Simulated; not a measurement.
# LuSe: crystal structure

LuSe (space group Fm3̄m, No. 225), a = 5.494 Å. The picture shows the structure after relaxing cell and atoms with LDA.

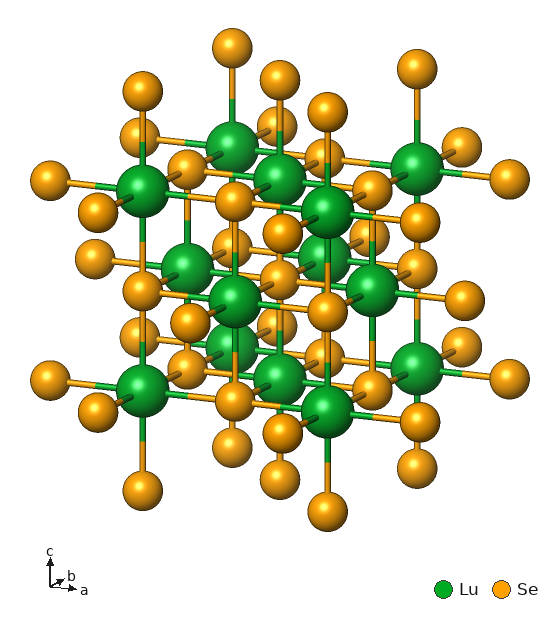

Atoms beyond the cell are drawn where they complete the neighbours of those inside.

Each Lu has six Se neighbours, 2.75 Å away, at the corners of a regular octahedron. The LuSe₆ octahedra share edges and corners with one another. Each Se is bound to six Lu. The bonds link all atoms into one three-dimensional net.

With 4 formula units in a cell of 165.8 Å³ the density is 10.17 g/cm³. The structure is taken as given: this run doesn't tell whether it is the form that the compound takes at room conditions.

Cost of the run (cell relaxation, LDA, LuSe, 2 atoms, k-mesh 12×12×12, cutoff 420 eV): 21 s of wall time on 1 thread of Arm Neoverse V2, shared host.
